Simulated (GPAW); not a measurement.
**A GW chain in GPAW: AlAs (F-43m)**

Wanted: ground state, empty states, screening and self-energy for AlAs (F-43m).

Calculated with GPAW 26.7.0; PBE and many-body steps on it, plane waves.

**The experiments to reproduce.**

- Gap 3.018 eV: lowest direct gap at Gamma; earlier measurement quoted from literature, technique not stated; 300 K; bulk crystal (pure AlAs, literature value used as model input) (quoted in “Simultaneous Measurement of Mid-Infrared Refractive Indices in Thin-Film Heterostructures: Methodology and Results for GaAs/AlGaAs”, 2023, arxiv:2301.08293).

Most raw output is cut from this account.

### 1. Set-up

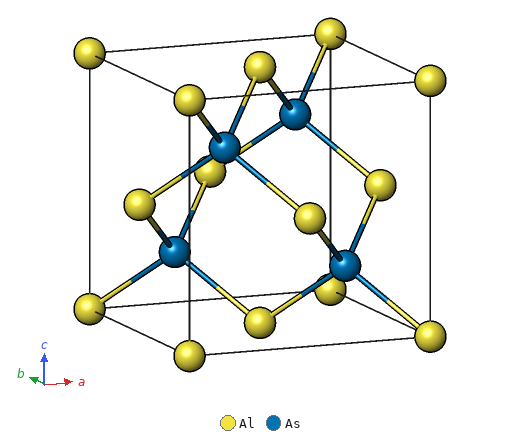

The starting structure, seen slightly off an axis (aluminium yellow, arsenic blue). This picture shows the conventional cell, with its axes. Bonds to atoms that aren't drawn are left out. Some periodic images of atoms are drawn too.

The cell and positions come from the Crystallography Open Database and are kept as given unless a step says otherwise.

### 2. Ground state

This step: GPAW 26.7.0; DFT, PBE, plane waves, PAW.

The ground-state density comes first.

run.py reads:

```python
import json
import numpy as np
from gpaw.mpi import world
from ase import Atoms
from gpaw import GPAW, PW, FermiDirac

atoms = Atoms(['Al', 'As'],
    cell=[[0.0000000000, 2.8304000000, 2.8304000000],
      [2.8304000000, 0.0000000000, 2.8304000000],
      [2.8304000000, 2.8304000000, 0.0000000000]],
    scaled_positions=[[0.0000000000, 0.0000000000, 0.0000000000],
      [0.2500000000, 0.2500000000, 0.2500000000]],
    pbc=(True, True, True))
calc = GPAW(mode=PW(450),
    xc='PBE',
    kpts={'size': (8, 8, 8), 'gamma': True},
    occupations=FermiDirac(0.001),
    nbands=-7,
    convergence={'density': 1e-6, 'bands': -3},
    maxiter=100,
    txt='gs.txt')
atoms.calc = calc
res = {'energy': atoms.get_potential_energy()}
kpts = calc.get_ibz_k_points()
res['kpts'] = kpts
res['eigenvalues'] = [calc.get_eigenvalues(kpt=k) for k in range(len(kpts))]
res['n_electrons'] = calc.get_number_of_electrons()
calc.write('gs.gpw')

if world.rank == 0:
    with open('result.json', 'w') as f:
        json.dump(res, f, default=lambda x: x.tolist())
```

Launch:

```sh
mpirun -n 4 gpaw python run.py
```

It took 4.4 s on 4 MPI ranks of Intel Xeon Platinum 8488C (Sapphire Rapids), shared host; peak memory 0.62 GiB; 16 s of CPU time.

This step gave:

```
total energy               : -9.351 eV
gap                        : 1.432 eV
k of the valence top       : 0, 0, 0
k of the conduction bottom : 0.5, 0.5, 0
least direct gap           : 2.064 eV
```

The gap is indirect, with the least direct gap 0.63 eV higher.

### 3. Empty states on the mesh, 6×6×6 mesh, 248 bands

The sums over transitions need many empty states on a uniform mesh; this step solves for them.

run.py reads:

```python
import json
import numpy as np
from gpaw.mpi import world
from gpaw import GPAW

calc = GPAW('gs.gpw').fixed_density(kpts={'size': (6, 6, 6), 'gamma': True},
    parallel={'domain': 1, 'band': 1},
    txt='nscf.txt')
calc.diagonalize_full_hamiltonian(nbands=248)
calc.write('full.gpw', mode='all')
res = {}
kpts = calc.get_ibz_k_points()
res['kpts'] = kpts
res['eigenvalues'] = [calc.get_eigenvalues(kpt=k) for k in range(len(kpts))]
res['n_electrons'] = calc.get_number_of_electrons()

if world.rank == 0:
    with open('result.json', 'w') as f:
        json.dump(res, f, default=lambda x: x.tolist())
```

Launch:

```sh
mpirun -n 4 gpaw python run.py
```

Run time: 6.7 s. Hardware: 4 MPI ranks; peak memory 1.1 GiB.

This step gave:

```
gap                                                           : 1.432 eV
k of the valence top                                          : 0, 0, 0
k of the conduction bottom                                    : 0.5, 0.5, 0
least direct gap                                              : 2.064 eV
k points computed                                             : 16
lowest point of the top converged band, above the valence top : 160.9819 eV
```

On this mesh the gap is 1.432 eV.

### 4. Screening and self-energy, 6×6×6 mesh, 238 bands, screening to 175 eV

G0W0 replaces the xc potential by the self-energy, built once from these orbitals. Only a window of levels is corrected, while the sums run over the empty bands that the input names.

This step: G0W0 on PBE, plane waves, PAW.

run.py reads:

```python
import json
import numpy as np
from gpaw.mpi import world
from gpaw.response.g0w0 import G0W0

gw = G0W0('full.gpw',
    filename='gw',
    kpts=[0, 12],
    bands=(2, 6),
    ecut=175,
    nbands=238,
    integrate_gamma='WS',
    ppa=True)
gw.calculate()
res = {mode: {k: v for k, v in r.items() if k != 'sigma_eskwn'}
       for mode, r in gw.all_results.items()}

if world.rank == 0:
    with open('result.json', 'w') as f:
        json.dump(res, f, default=lambda x: x.tolist())
```

Launch:

```sh
mpirun -n 4 gpaw python run.py
```

Wall time 3.8 min (4 MPI ranks); peak memory 1.2 GiB; 15 min of CPU time.

This step gave:

* G0W0 gap on the points computed: 2.037 eV
* least direct G0W0 gap on the computed points: 3.100 eV
* Z at the valence top: 0.7827
* Z at the conduction bottom: 0.8002
* starting gap on the mesh: 1.432 eV
* k of the valence top: 0, 0, 0
* k of the conduction bottom: 0.5, 0.5, 0

The gap on the mesh goes from 1.43 eV to 2.04 eV, a correction of +0.60 eV.

Limits: finite bands, cutoff and mesh; no spin-orbit coupling. v1 is the top filled band, c1 the lowest empty one. Levels before and after the correction, in eV, zero at the valence-band top of each column:

```csv
,conduction bottom,valence top
Kohn-Sham,1.43,0.00
G0W0,2.04,0.00
```

```csv
,level,energy (eV)
Kohn-Sham,Γ v2-v1,0.000
Kohn-Sham,Γ c1,2.064
Kohn-Sham,Γ c2,4.293
Kohn-Sham,(0.5 0.5 0) v2-v1,-2.174
Kohn-Sham,(0.5 0.5 0) c1,1.432
Kohn-Sham,(0.5 0.5 0) c2,2.291
G0W0,Γ v2-v1,0.000
G0W0,Γ c1,3.100
G0W0,Γ c2,5.109
G0W0,(0.5 0.5 0) v2-v1,-2.324
G0W0,(0.5 0.5 0) c1,2.037
G0W0,(0.5 0.5 0) c2,2.987
```

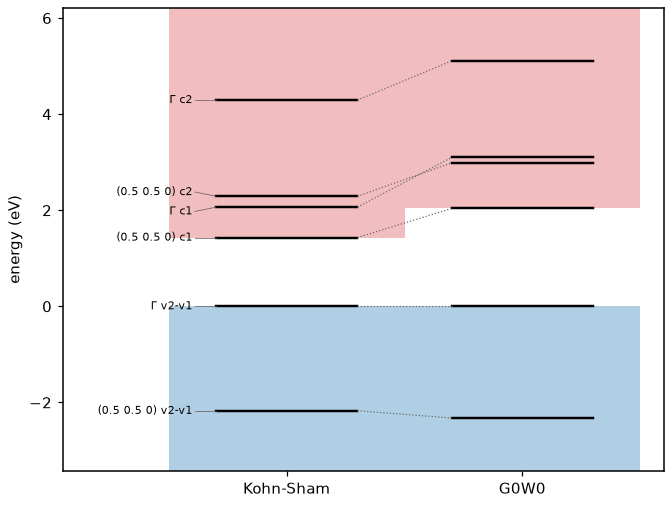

Levels before and after the correction. Shaded: valence and conduction bands.

### 5. Where the time went

Times are wall times on 4 MPI ranks of Intel Xeon Platinum 8488C (Sapphire Rapids), shared host, good to a factor of about two.

```csv
step,time,share,memory (GiB)
ground state,4.4 s,2 %,0.62
empty states on the mesh,6.7 s,3 %,1.1
screening and self-energy,3.8 min,95 %,1.2
```

### 6. What came out

```json
{
  "PBE gap": "1.43 eV, indirect",
  "G0W0 gap on the mesh": "2.04 eV",
  "GW settings": "6×6×6 mesh, 238 bands, screening to 175 eV, Godby-Needs plasmon pole",
  "known limits": "not at the basis limit; no spin-orbit coupling"
}
```

G0W0 moves the gap on the mesh from 1.43 eV to 2.04 eV (+0.60 eV), with Z of 0.78 and 0.80 at the edges. Only 2 of the mesh's irreducible points were corrected, so a valley elsewhere could overtake. The dearest step here is «screening and self-energy». Against experiment, by G0W0@PBE: the direct gap of 3.10 eV lies +0.08 eV from the measured 3.018 eV (direct, 300 K, quoted 2023). An exciton line or allowed optical edge lies below the quasiparticle gap by the binding energy; a forbidden edge can push the onset above it. The calculation has static nuclei and no excitons; a measured gap holds zero-point and thermal motion, which mostly lowers it. Bands and cutoff are finite, so the gap is not at the basis limit. The miss can reach some tenths of an eV and take either sign; the mesh is an error of its own. These stock PAW sets were not made for GW; the filled d or f shell of As lies in the frozen core, which bears on start and correction. In the G0W0 run levels were corrected at 2 k points alone, so a gap called «on the mesh» is the least over those, and an edge elsewhere would be missed. The many-body steps are scalar-relativistic: spin-orbit coupling is not in them.

[Paths, hosts, dates, memory and timing lines, banners, echoed tables and standing remarks are left out of the program output.]

[Logs are printed without paths, hosts, clocks, repeated set-up lines and the standing remarks that a program may print on its own settings, such as how far it seeks lower states.]

[Runs of the session that timed out or met a known fault of the program may be left out.]

[Hosts, paths, dates, database ids (printed as entryN), source tags and the programs' standing remarks are cut or masked in the printed files.]
